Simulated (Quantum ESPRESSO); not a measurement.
## CeZn: parallel and opposed starts

A self-consistent run ends on one state, which hangs on the start. Several orders of CeZn are started in Quantum ESPRESSO and their energies compared.

Calculated with Quantum ESPRESSO 7.5; PBE with U = 4.8 eV on Ce f (atomic projectors); plane waves with SSSP 1.3 efficiency PBE potentials, no spin-orbit coupling.

## Step 1: Set-up

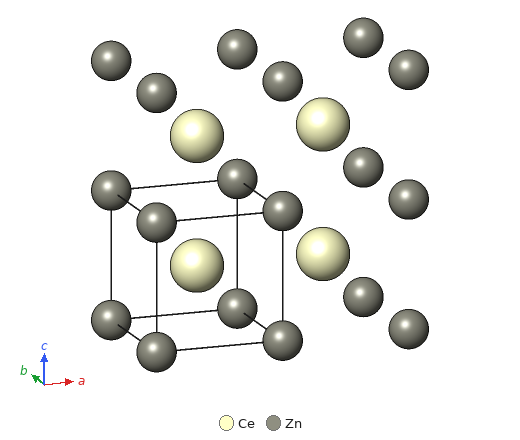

Start, viewed slightly off an axis; cerium light yellow, zinc grey. 2×1×2 cells are drawn. Some periodic images of atoms are drawn too.

The cell comes from the Crystallography Open Database.

## Step 2: Start 1: ferro +

The signs are those of the starting moments on the seeded atoms, the atoms that are given a moment.

pw.in

```
&CONTROL
  calculation = 'scf'
  prefix = 'pwscf'
  outdir = './tmp'
  pseudo_dir = './pseudo'
  disk_io = 'nowf'
  tprnfor = .true.
  tstress = .true.
/
&SYSTEM
  ibrav = 0
  celldm(1) = 8
  nat = 2
  ntyp = 2
  ecutwfc = 50
  ecutrho = 400
  nbnd = 24
  occupations = 'smearing'
  smearing = 'fd'
  degauss = 0.00367493
  nspin = 2
  starting_magnetization(1) = 0.0833
  starting_magnetization(2) = 0
/
&ELECTRONS
  conv_thr = 4d-09
  electron_maxstep = 150
  mixing_beta = 0.3
/
ATOMIC_SPECIES
Ce    140.1160 Ce.paw.z_12.atompaw.wentzcovitch.v1.2.upf
Zn     65.3800 Zn_pbe_v1.uspp.F.UPF
CELL_PARAMETERS alat
   0.8739983326394    0.0000000000000    0.0000000000000
   0.0000000000000    0.8739983326394    0.0000000000000
   0.0000000000000    0.0000000000000    0.8739983326394
ATOMIC_POSITIONS crystal
Ce      0.5000000000    0.5000000000    0.5000000000
Zn      0.0000000000    0.0000000000    0.0000000000
K_POINTS automatic
8 8 8 0 0 0
HUBBARD {atomic}
U Ce-4f 4.8000
```

On the command line:

```sh
$ OMP_NUM_THREADS=1 mpirun -n 2 pw.x -nk 2 -in pw.in > pw.out
```

Log:

```text
Program PWSCF v.7.5 starts

     file Ce.paw.z_12.atompaw.wentzcovitch.v1.2.upf: wavefunction(s)  6S 0P 5D 0D 4F 0F renormalized
     Message from routine setup:
     using ibrav=0 with symmetry is DISCOURAGED, use correct ibrav instead

     K-points division:     npool     =       2
     Subspace diagonalization in iterative solution of the eigenvalue problem:

     G-vector sticks info
     --------------------
     sticks:   dense  smooth     PW     G-vecs:    dense   smooth      PW
     Sum        1565     777    241                46297    16279    2801

     Using Slab Decomposition

     bravais-lattice index     =            0
     lattice parameter (alat)  =       8.0000  a.u.
     unit-cell volume          =     341.8234 (a.u.)^3
     number of atoms/cell      =            2
     number of atomic types    =            2
     number of electrons       =        32.00
     number of Kohn-Sham states=           24
     kinetic-energy cutoff     =      50.0000  Ry
     charge density cutoff     =     400.0000  Ry
     scf convergence threshold =      4.0E-09
     mixing beta               =       0.3000
     number of iterations used =            8  plain     mixing
     Exchange-correlation= SLA  PW   PBE  PBE
                           (   1   4   3   4   0   0   0)
     Hubbard projectors: atomic
     Hubbard parameters of DFT+U (Dudarev formulation) in eV:
     U(Ce-4f) =  4.8000

     Internal variables: lda_plus_u =T, lda_plus_u_kind = 0

     Internal variables: orbital_resolved =F, hub_pot_fix =F, apply_U = F

     celldm(1)=   8.000000  celldm(2)=   0.000000  celldm(3)=   0.000000
     celldm(4)=   0.000000  celldm(5)=   0.000000  celldm(6)=   0.000000

     crystal axes: (cart. coord. in units of alat)
               a(1) = (   0.873998   0.000000   0.000000 )
               a(2) = (   0.000000   0.873998   0.000000 )
               a(3) = (   0.000000   0.000000   0.873998 )

     reciprocal axes: (cart. coord. in units 2 pi/alat)
               b(1) = (  1.144167  0.000000  0.000000 )
               b(2) = (  0.000000  1.144167  0.000000 )
               b(3) = (  0.000000  0.000000  1.144167 )

     PseudoPot. # 1 for Ce read from file:
     Ce.paw.z_12.atompaw.wentzcovitch.v1.2.upf
     Pseudo is Projector augmented-wave + core cor, Zval = 12.0
     Generated using ATOMPAW code
     Shape of augmentation charge: BESSEL
     Using radial grid of 1102 points,  8 beta functions with:
                l(1) =   0
                l(2) =   0
                l(3) =   1
                l(4) =   1
                l(5) =   2
                l(6) =   2
                l(7) =   3
                l(8) =   3
     Q(r) pseudized with 0 coefficients

     PseudoPot. # 2 for Zn read from file:
     Zn_pbe_v1.uspp.F.UPF
     Pseudo is Ultrasoft, Zval = 20.0
     Generated by new atomic code, or converted to UPF format
     Using radial grid of  943 points,  6 beta functions with:
                l(1) =   0
                l(2) =   0
                l(3) =   1
                l(4) =   1
                l(5) =   2
                l(6) =   2
     Q(r) pseudized with  8 coefficients,  rinner =    1.100   1.100   1.100
                                                       1.100   1.100

     atomic species   valence    mass     pseudopotential
     Ce               12.00   140.11600     Ce( 1.00)
     Zn               20.00    65.38000     Zn( 1.00)

     Starting magnetic structure
     atomic species   magnetization
     Ce              0.083
     Zn              0.000

     48 Sym. Ops., with inversion, found

   Cartesian axes

     site n.     atom                  positions (alat units)
         1        Ce     tau(   1) = (   0.4369992   0.4369992   0.4369992  )
         2        Zn     tau(   2) = (   0.0000000   0.0000000   0.0000000  )

     number of k points=    35  Fermi-Dirac smearing, width (Ry)=  0.0037
                       cart. coord. in units 2pi/alat
        k(    1) = (   0.0000000   0.0000000   0.0000000), wk =   0.0019531
        k(    2) = (   0.0000000   0.0000000   0.1430209), wk =   0.0117188
        k(    3) = (   0.0000000   0.0000000   0.2860417), wk =   0.0117188
        k(    4) = (   0.0000000   0.0000000   0.4290626), wk =   0.0117188
        k(    5) = (   0.0000000   0.0000000  -0.5720835), wk =   0.0058594
        [... 30 further k-points ...]

     Dense  grid:    46297 G-vectors     FFT dimensions: (  45,  45,  45)

     Smooth grid:    16279 G-vectors     FFT dimensions: (  32,  32,  32)

     Generating pointlists ...
     new r_m :   0.3122 (alat units)  2.4978 (a.u.) for type    1
     new r_m :   0.3122 (alat units)  2.4978 (a.u.) for type    2

     Initial potential from superposition of free atoms

     starting charge      31.9929, renormalised to      32.0000

     STARTING HUBBARD OCCUPATIONS:

     =================== HUBBARD OCCUPATIONS ===================
     ------------------------ ATOM    1 ------------------------
     Tr[ns(  1)] (up, down, total) =   1.00000  0.00000  1.00000
     Atomic magnetic moment for atom   1 =   1.00000
     [... lines left out ...]
     Number of occupied Hubbard levels =    1.0000

     Atomic wfc used for Hubbard projectors are NOT orthogonalized

     Starting wfcs are   45 randomized atomic wfcs
     Checking if some PAW data can be deallocated...

     Self-consistent Calculation

     iteration #  1     ecut=    50.00 Ry     beta= 0.30
     Davidson diagonalization with overlap
     ethr =  1.00E-02,  avg # of iterations =  1.7

     =================== HUBBARD OCCUPATIONS ===================
     ------------------------ ATOM    1 ------------------------
     Tr[ns(  1)] (up, down, total) =   0.15455  0.05783  0.21238
     Atomic magnetic moment for atom   1 =   0.09672
     [... lines left out ...]
     Number of occupied Hubbard levels =    0.2124

     total energy              =    -943.38955283 Ry
     estimated scf accuracy    <       0.35694204 Ry

     total magnetization       =     0.23 Bohr mag/cell
     absolute magnetization    =     0.24 Bohr mag/cell

     iteration #  2     ecut=    50.00 Ry     beta= 0.30
     Davidson diagonalization with overlap
     ethr =  1.12E-03,  avg # of iterations =  2.6

     total energy              =    -943.36571151 Ry
     estimated scf accuracy    <       0.78390168 Ry

     total magnetization       =     2.00 Bohr mag/cell
     absolute magnetization    =     2.00 Bohr mag/cell

     iteration #  3     ecut=    50.00 Ry     beta= 0.30
     Davidson diagonalization with overlap
     ethr =  1.12E-03,  avg # of iterations =  1.6

     total energy              =    -943.45285657 Ry
     estimated scf accuracy    <       0.19188221 Ry

     total magnetization       =     0.22 Bohr mag/cell
     absolute magnetization    =     0.22 Bohr mag/cell

     [... further iterations left out ...]

     iteration # 20     ecut=    50.00 Ry     beta= 0.30
     Davidson diagonalization with overlap
     ethr =  2.76E-10,  avg # of iterations =  3.5

     negative rho (up, down):  0.000E+00 2.572E-03

     total energy              =    -943.46629672 Ry
     estimated scf accuracy    <       0.00000001 Ry

     total magnetization       =     0.83 Bohr mag/cell
     absolute magnetization    =     0.83 Bohr mag/cell

     iteration # 21     ecut=    50.00 Ry     beta= 0.30
     Davidson diagonalization with overlap
     ethr =  4.67E-11,  avg # of iterations =  4.9

     negative rho (up, down):  0.000E+00 2.565E-03

     total energy              =    -943.46629673 Ry
     estimated scf accuracy    <          5.2E-09 Ry

     total magnetization       =     0.83 Bohr mag/cell
     absolute magnetization    =     0.83 Bohr mag/cell

     iteration # 22     ecut=    50.00 Ry     beta= 0.30
     Davidson diagonalization with overlap
     ethr =  1.62E-11,  avg # of iterations =  5.4

     negative rho (up, down):  0.000E+00 2.561E-03

     total energy              =    -943.46629678 Ry
     estimated scf accuracy    <          8.0E-09 Ry

     total magnetization       =     0.83 Bohr mag/cell
     absolute magnetization    =     0.83 Bohr mag/cell

     iteration # 23     ecut=    50.00 Ry     beta= 0.30
     Davidson diagonalization with overlap
     ethr =  1.62E-11,  avg # of iterations =  3.2

     negative rho (up, down):  0.000E+00 2.559E-03

     Magnetic moment per site  (integrated on atomic sphere of radius R)
     atom   1 (R=0.312)  charge=  9.5002  magn=  0.7448
     atom   2 (R=0.312)  charge= 19.5557  magn=  0.0192

     End of self-consistent calculation

     =================== HUBBARD OCCUPATIONS ===================
     ------------------------ ATOM    1 ------------------------
     Tr[ns(  1)] (up, down, total) =   0.85702  0.05702  0.91404
     Atomic magnetic moment for atom   1 =   0.79999
     [... lines left out ...]
     Number of occupied Hubbard levels =    0.9140

     [... lines left out ...]
     the Fermi energy is    12.0950 ev

!    total energy              =    -943.46629678 Ry
     estimated scf accuracy    <          5.7E-10 Ry
     smearing contrib. (-TS)   =      -0.00469477 Ry
     internal energy E=F+TS    =    -943.46160201 Ry

     The total energy is F=E-TS. E is the sum of the following terms:
     one-electron contribution =    -442.13665121 Ry
     hartree contribution      =     234.90361922 Ry
     xc contribution           =     -55.79380763 Ry
     ewald contribution        =    -275.80417239 Ry
     Hubbard energy            =       0.12986038 Ry
     one-center paw contrib.   =    -404.76045038 Ry

     total magnetization       =     0.83 Bohr mag/cell
     absolute magnetization    =     0.83 Bohr mag/cell

     convergence has been achieved in  23 iterations

     negative rho (up, down):  0.000E+00 2.559E-03

     Forces acting on atoms (cartesian axes, Ry/au):

     atom    1 type  1   force =     0.00000000    0.00000000    0.00000000
     atom    2 type  2   force =     0.00000000    0.00000000    0.00000000

     Total force =     0.000000     Total SCF correction =     0.000000

     Computing stress (Cartesian axis) and pressure

     negative rho (up, down):  0.000E+00 2.559E-03
          total   stress  (Ry/bohr**3)                   (kbar)     P=      -16.28
  -0.00011068   0.00000000   0.00000000          -16.28        0.00        0.00
   0.00000000  -0.00011068   0.00000000            0.00      -16.28        0.00
   0.00000000   0.00000000  -0.00011068            0.00        0.00      -16.28

=------------------------------------------------------------------------------=
   JOB DONE.
=------------------------------------------------------------------------------=
```

Wall time 84 s (2 MPI ranks of Arm Neoverse V2, shared host); peak memory 0.63 GiB.

Spin moment in the atom's sphere by atom:

| atom | spin moment in the atom's sphere (μB) |
| --- | --- |
| Ce1 | 0.745 |
| Zn2 | 0.019 |

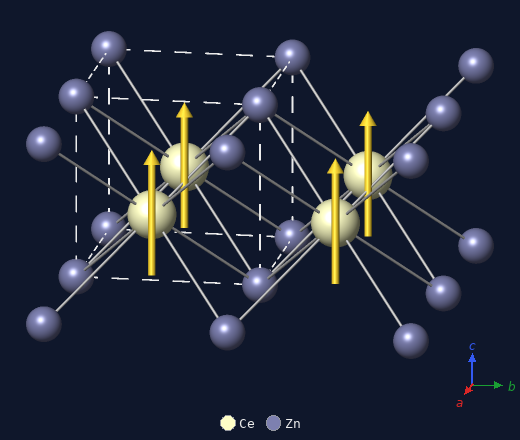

Spin moment in the atom's sphere as arrows, the longest 0.745 μB. Up and down stand for the sign. Arrows give size and sign along the axis of quantisation, drawn up and down the page. 2×2×1 cells are drawn. Some periodic images of atoms are drawn too.

Numbers from this step:

```
smearing term TS       : 0.06388 eV
pressure               : -1.628 GPa
magnetization          : 0.829 μB
absolute magnetization : 0.831 μB
final state            : ferromagnetic
```

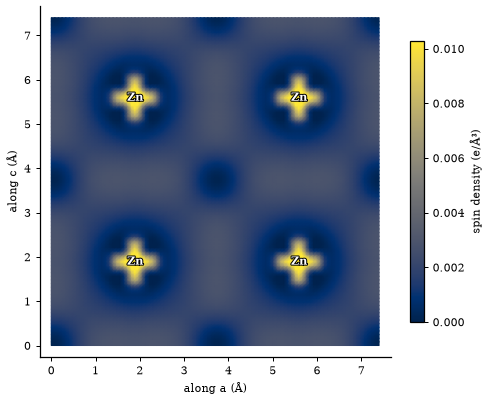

Spin density in the ac plane at fractional y = 0.000, with atoms of Zn within 0.2 Å of it. The map starts off the cell's origin, so that atoms lie inside it.

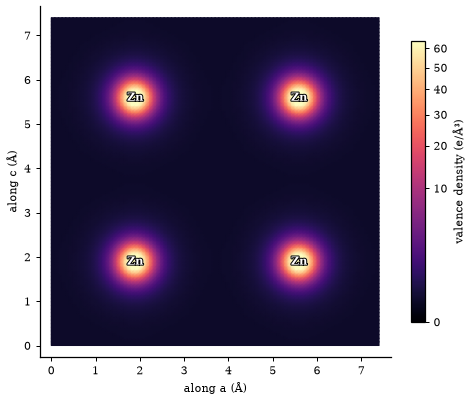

Valence density in the ac plane at fractional y = 0.000, with atoms of Zn within 0.2 Å of it. It is the smooth field of the valence electrons, not physical close to the nuclei. The map starts off the cell's origin, so that atoms lie inside it. The colour scale is stretched toward low values.

## Step 3: Start 2: antiferro q=(0,0,1/2) +−

This order needs a doubled cell of 4 atoms. The wavevector q is in fractions of the reciprocal vectors of the crystal's primitive cell, as the cells of these inputs are built from it; moments change sign between cells as cos(2π q·R).

pw.in

```
&CONTROL
  calculation = 'scf'
  prefix = 'pwscf'
  outdir = './tmp'
  pseudo_dir = './pseudo'
  disk_io = 'nowf'
  tprnfor = .true.
  tstress = .true.
/
&SYSTEM
  ibrav = 0
  celldm(1) = 8
  nat = 4
  ntyp = 3
  ecutwfc = 50
  ecutrho = 400
  nbnd = 42
  occupations = 'smearing'
  smearing = 'fd'
  degauss = 0.00367493
  nspin = 2
  starting_magnetization(1) = 0.0833
  starting_magnetization(2) = -0.0833
  starting_magnetization(3) = 0
/
&ELECTRONS
  conv_thr = 8d-09
  electron_maxstep = 150
  mixing_beta = 0.3
/
ATOMIC_SPECIES
Ce1   140.1160 Ce.paw.z_12.atompaw.wentzcovitch.v1.2.upf
Ce2   140.1160 Ce.paw.z_12.atompaw.wentzcovitch.v1.2.upf
Zn     65.3800 Zn_pbe_v1.uspp.F.UPF
CELL_PARAMETERS alat
   0.8739983326394    0.0000000000000    0.0000000000000
   0.0000000000000    0.8739983326394    0.0000000000000
   0.0000000000000    0.0000000000000    1.7479966652788
ATOMIC_POSITIONS crystal
Ce1     0.5000000000    0.5000000000    0.2500000000
Ce2     0.5000000000    0.5000000000    0.7500000000
Zn      0.0000000000    0.0000000000    0.0000000000
Zn      0.0000000000    0.0000000000    0.5000000000
K_POINTS automatic
8 8 4 0 0 0
HUBBARD {atomic}
U Ce1-4f 4.8000
U Ce2-4f 4.8000
```

Log:

```text
     [... lines left out ...]
Program PWSCF v.7.5 starts
     [... lines left out ...]
     number of atoms/cell      =            4
     [... lines left out ...]
     number of electrons       =        64.00
     number of Kohn-Sham states=           42
     kinetic-energy cutoff     =      50.0000  Ry
     charge density cutoff     =     400.0000  Ry
     scf convergence threshold =      8.0E-09
     [... lines left out ...]
     16 Sym. Ops., with inversion, found ( 8 have fractional translation)
     [... lines left out ...]
     number of k points=    45  Fermi-Dirac smearing, width (Ry)=  0.0037
     [... lines left out ...]
     iteration # 98     ecut=    50.00 Ry     beta= 0.30
     [... lines left out ...]
[key lines of the parts left out:]
total energy              =   -1886.96485636 Ry
total magnetization       =     0.15 Bohr mag/cell
```

The job ended after 22 min (2 MPI ranks; peak memory 1.4 GiB).

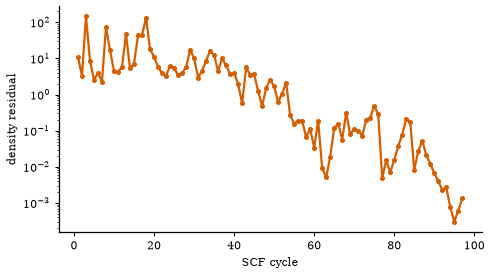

Residual by cycle in this run.

The run was cut off at its time limit.

After 97 cycles the residual stands at 0.0013.

## Step 4: Run 3, typed as antiferro q=(0,1/2,1/2) +−

This order needs a doubled cell of 4 atoms.

pw.in: that of step 3 with these lines changed.

```diff
@@ -36,11 +36,11 @@
    0.8739983326394    0.0000000000000    0.0000000000000
-   0.0000000000000    0.8739983326394    0.0000000000000
-   0.0000000000000    0.0000000000000    1.7479966652788
+   0.0000000000000    1.7479966652788    0.0000000000000
+   0.0000000000000    0.8739983326394    0.8739983326394
 ATOMIC_POSITIONS crystal
-Ce1     0.5000000000    0.5000000000    0.2500000000
-Ce2     0.5000000000    0.5000000000    0.7500000000
+Ce1     0.5000000000    0.0000000000    0.5000000000
+Ce2     0.5000000000    0.5000000000    0.5000000000
 Zn      0.0000000000    0.0000000000    0.0000000000
-Zn      0.0000000000    0.0000000000    0.5000000000
+Zn      0.0000000000    0.5000000000    0.0000000000
 K_POINTS automatic
-8 8 4 0 0 0
+8 4 8 0 0 0
 HUBBARD {atomic}
```

Log:

```text
     [... lines left out ...]
Program PWSCF v.7.5 starts
     [... lines left out ...]
     number of atoms/cell      =            4
     [... lines left out ...]
     number of electrons       =        64.00
     number of Kohn-Sham states=           42
     kinetic-energy cutoff     =      50.0000  Ry
     charge density cutoff     =     400.0000  Ry
     scf convergence threshold =      8.0E-09
     [... lines left out ...]
     16 Sym. Ops., with inversion, found ( 8 have fractional translation)
     [... lines left out ...]
     number of k points=    45  Fermi-Dirac smearing, width (Ry)=  0.0037
     [... lines left out ...]
     iteration # 70     ecut=    50.00 Ry     beta= 0.30
     [... lines left out ...]
[key lines of the parts left out:]
total energy              =   -1884.47777147 Ry
total magnetization       =    -0.15 Bohr mag/cell
```

The job ended after 19 min (2 MPI ranks; peak memory 1.4 GiB).

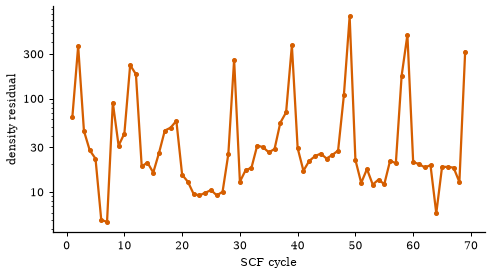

Residual by cycle in this run.

The run was cut off at its time limit.

After 69 cycles the residual stands at 317.

(Part 1 of 2 ends here.)

[Logs and program files are shortened in this print: banners, set-up blocks, solver, clock and traceback lines can be left out without a mark of their own.]

[Logs are printed without paths, hosts, clocks, repeated set-up lines and the standing remarks that a program may print on its own settings, such as how far it seeks lower states.]

[Hosts, paths, dates, database ids (printed as entryN), source tags and the programs' standing remarks are cut or masked in the printed files.]

[Where a cell is said to come from a database of computed structures, the database is the Materials Project.]
